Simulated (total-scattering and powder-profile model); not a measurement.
# Preferred orientation in the powder pattern of AlMo₄S₈

AlMo₄S₈ in the trigonal space group R3m, a = 6.889 Å and c = 16.731 Å. The lines were simulated for Cu Kα₁ radiation, once for crystallites that point in all directions alike and once for a sample with a preferred orientation. Lines that stand closer than their width are drawn as one, and each pattern is scaled to its own strongest.

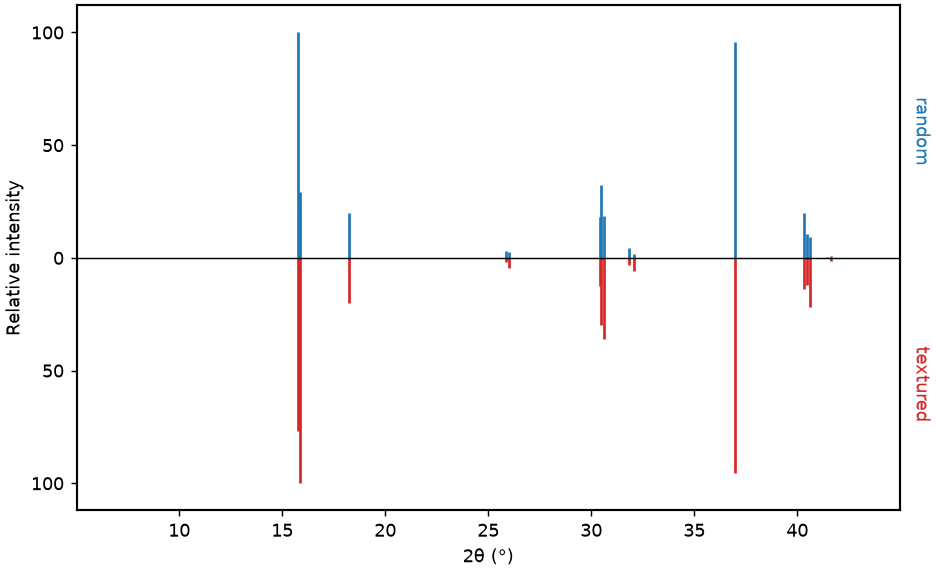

(003) at 15.9° changes most, from 29 % to 100 % of the strongest peak. The texture follows the March–Dollase function with parameter 0.7, under 1: crystallites lie mostly with (001) planes (on hexagonal axes) parallel to the sample's surface, as plates do, and reflections of planes near to them gain.
